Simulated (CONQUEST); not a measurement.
## Single-point calculation at one volume of an equation of state, with input and output: SrTl

- system: SrTl (Pm-3m, 2 atoms in the cell)
- method: Kohn-Sham DFT of a periodic cell, PBE, PseudoDojo NC PBE, no spin polarisation (CONQUEST 1.3)

The structure derives from an entry of the Crystallography Open Database. It belongs to a series of runs on one base structure; here: volume scaled by 1.0.

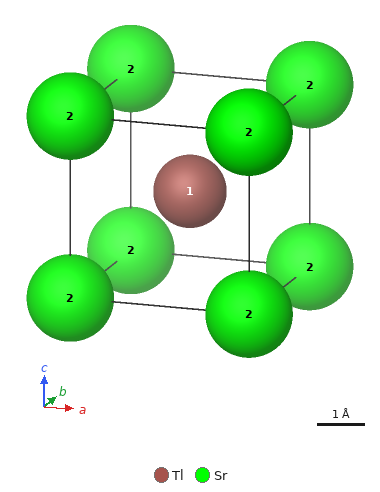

The structure (spheres-only view of the cell of the calculation, seen slightly off an axis; atoms are numbered from 1 in the order of the input).

Input
```
IO.Title SrTl
IO.Coordinates coords.dat
IO.FractionalAtomicCoords T
IO.Iprint 2
IO.Iprint_init 1
General.NumberOfSpecies 2
General.PseudopotentialType hamann
AtomMove.TypeOfRun static
AtomMove.FullStress T
Grid.PointsAlongX 40
Grid.PointsAlongY 40
Grid.PointsAlongZ 40
DM.SolutionMethod diagon
Diag.MPMesh T
Diag.GammaCentred T
Diag.MPMeshX 7
Diag.MPMeshY 7
Diag.MPMeshZ 7
Diag.kT 0.00183747
minE.SCTolerance 1e-6
SC.MaxIters 100
IO.AtomChargeOutput T
%block ChemicalSpeciesLabel
1 204.380 Tl
2 87.620 Sr
%endblock
```

Launch command:
```bash
Conquest
```

The program's output
```
Simulation cell dimensions:     7.6194 a0 x     7.6194 a0 x     7.6194 a0

      Atomic coordinates (a0)
         Atom         X         Y         Z  Species
            1    3.8097    3.8097    3.8097        1
            2    0.0000    0.0000    0.0000        2

         Monkhorst-Pack mesh:   7 x   7 x   7 gamma-centred
        This calculation includes non-local pseudopotentials,
         with a maximum core radius of     10.09830799

    Job title: SrTl
    Job to be run: static calculation

    Ground state search:
      Support functions represented with PAO basis
      1:1 PAO to SF mapping
      Non-spin-polarised electrons
      Solving for the K matrix using diagonalisation
      Using Fermi-Dirac smearing

    Integration grid size:     40 x   40 x   40

    Integration grid spacing:  0.190 a0 x 0.190 a0 x 0.190 a0

    Number of species:  2
    --------------------------------------------------------
    |   #  mass (au)  Charge (e)  SF Rad (a0)  NSF  Label  |
    --------------------------------------------------------
    |   1    204.380      13.000        8.762   18  Tl     |
    |   2     87.620      10.000       10.477   14  Sr     |
    --------------------------------------------------------
          SCF tolerance:                 0.00000100
          SCF iterations:               100

    The functional used will be GGA PBE96

           radial cut-off to be used is taken to be max PAO cut-off radius for this species:    8.398695

           greatest ang. mom. for making density from PAOs:  2

           radial cut-off to be used is taken to be max PAO cut-off radius for this species:   10.098308

           greatest ang. mom. for making density from PAOs:  2
    Minimum blocs/proc is     1000. Maximum blocs/proc is     1000
    set_atom_dens: In set_atomic_density, electrons :      23.000000000000
 matrix_size & matrix_size_padH =           32          32

    Screened ion int: energy:     -68.975250969729 Ha

    new_SC_potl: Starting.  Tolerance:  0.10000E-05

    PulayMixSC: Starting Pulay mixing, A_up =  0.500 A_dn =  0.500
    PulayMixSC: Spin non-polarised calculation.
          Harris-Foulkes Energy            :       -95.063375967818914 Ha
          GroundState Energy (E-(1/2)TS)   :       -95.063581202881650 Ha
          Free Energy (E-TS)               :       -95.063786437944387 Ha
          DFT Total Energy                 :       -95.048398008186965 Ha
          Total number of electrons        :        22.999999999999943
    PulayMixSC: Pulay iteration     1 residual:              0.24720E-02
          Harris-Foulkes Energy            :       -95.055788097026280 Ha
          GroundState Energy (E-(1/2)TS)   :       -95.056005543989514 Ha
          Free Energy (E-TS)               :       -95.056222990952747 Ha
          DFT Total Energy                 :       -95.055697536213287 Ha
          Total number of electrons        :        23.000038330365115
    PulayMixSC: Pulay iteration     2 residual:              0.48042E-03
          Harris-Foulkes Energy            :       -95.055761034397349 Ha
          GroundState Energy (E-(1/2)TS)   :       -95.055975049703676 Ha
          Free Energy (E-TS)               :       -95.056189065010003 Ha
          DFT Total Energy                 :       -95.055788091298481 Ha
          Total number of electrons        :        23.000054456495537
    PulayMixSC: Pulay iteration     3 residual:              0.18903E-03
          Harris-Foulkes Energy            :       -95.055794114727945 Ha
          GroundState Energy (E-(1/2)TS)   :       -95.056006529221065 Ha
          Free Energy (E-TS)               :       -95.056218943714200 Ha
          DFT Total Energy                 :       -95.055794414652638 Ha
          Total number of electrons        :        23.000066048809447
    PulayMixSC: Pulay iteration     4 residual:              0.40973E-04
          Harris-Foulkes Energy            :       -95.055794891587212 Ha
          GroundState Energy (E-(1/2)TS)   :       -95.056007021838411 Ha
          Free Energy (E-TS)               :       -95.056219152089596 Ha
          DFT Total Energy                 :       -95.055794889609089 Ha
          Total number of electrons        :        23.000068984002368
    PulayMixSC: Pulay iteration     5 residual:              0.19547E-05
          Harris-Foulkes Energy            :       -95.055795406818163 Ha
          GroundState Energy (E-(1/2)TS)   :       -95.056007527591674 Ha
          Free Energy (E-TS)               :       -95.056219648365186 Ha
          DFT Total Energy                 :       -95.055795406387631 Ha
          Total number of electrons        :        23.000066675509377
    PulayMixSC: Pulay iteration     6 residual:              0.41489E-06
    PulayMixSC: Reached SCF tolerance of  0.41489E-06 after      6 iterations
      | Number of electrons      =        23.000067
      |* band energy as 2Tr[K.H] =       -15.597800950347649 Ha
      |  screened ion-ion energy =       -68.975250969728691 Ha
      |  Ha correction           =         0.521812732920022 Ha
      |  XC correction           =       -11.004559607813022 Ha
      | GS Energy as E-(1/2)TS   =       -95.056007527591674 Ha
      | Free Energy as E-TS      =       -95.056219648365186 Ha
      |* Harris-Foulkes energy   =       -95.055795406818163 Ha
      |* DFT total energy        =       -95.055795406387631 Ha
      |  estimated accuracy      =        -0.000000000430532 Ha

    force: Forces on atoms (Ha/a0)
    force:  Atom   X              Y              Z
    force:     1  -0.0000000000  -0.0000000000   0.0000000000
    force:     2   0.0000000000   0.0000000000  -0.0000000000

    force: Maximum force :        0.00000000(Ha/a0) on atom         2 in z direction
    force: Force Residual:        0.00000000 Ha/a0
    force: Total stress:         -1.74622929     0.00000000     0.00000000 GPa
                             0.00000000    -1.74622929     0.00000000
                             0.00000000     0.00000000    -1.74622929
    force: Average pressure:      1.74622929 GPa

    force: Finished force
    get_E_and_F: Change in energy during last step of electronic optimisation: -0.51523E-06

    BIBLIOGRAPHY: Please consider citing the following references in the conquest.bib file

    CONQUEST:         Bowler2002pt, Miyazaki2004, Nakata2020
    Basis:            Bowler2019
    DM:               Bowler:2006xr
    Pseudopotentials: Hamann2013, Bowler2019
    XC functional:    Perdew1996
```

File coords.dat
```
    7.6193757345     0.0000000000     0.0000000000
    0.0000000000     7.6193757345     0.0000000000
    0.0000000000     0.0000000000     7.6193757345
2
  0.5000000000   0.5000000000   0.5000000000 1 T T T
  0.0000000000   0.0000000000   0.0000000000 2 T T T
```

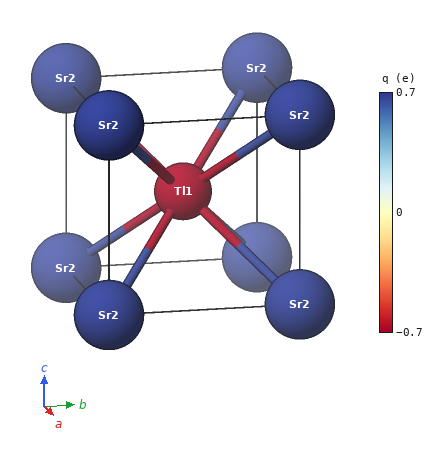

Mulliken charges, as the colour of each atom (ball-and-stick view of the cell of the calculation, seen slightly off an axis; atoms are numbered from 1 in the order of the input). By element: Tl −0.67 and Sr +0.67 e.

Results in brief

```json
{"quantity": "outcome", "value": "converged"}
{"quantity": "space group (tolerance 0.01 Å)", "value": "Pm-3m (221)"}
{"quantity": "electrons treated", "value": "23"}
{"quantity": "free energy", "value": "−2586.6115 eV"}
{"quantity": "Fermi energy", "value": "−5.047 eV"}
{"quantity": "gap on the k-point mesh", "value": "none (metallic)"}
{"quantity": "pressure", "value": "1.75 GPa"}
{"quantity": "largest force (length of the vector)", "value": "under 0.001 eV/Å"}
{"quantity": "hardware", "value": "1 thread of AMD EPYC (Zen 5), 16 GiB of memory available, shared host"}
{"quantity": "wall time", "value": "28 s"}
{"quantity": "peak memory", "value": "0.67 GiB"}
```

Spin–orbit coupling is left out, which matters for Tl.
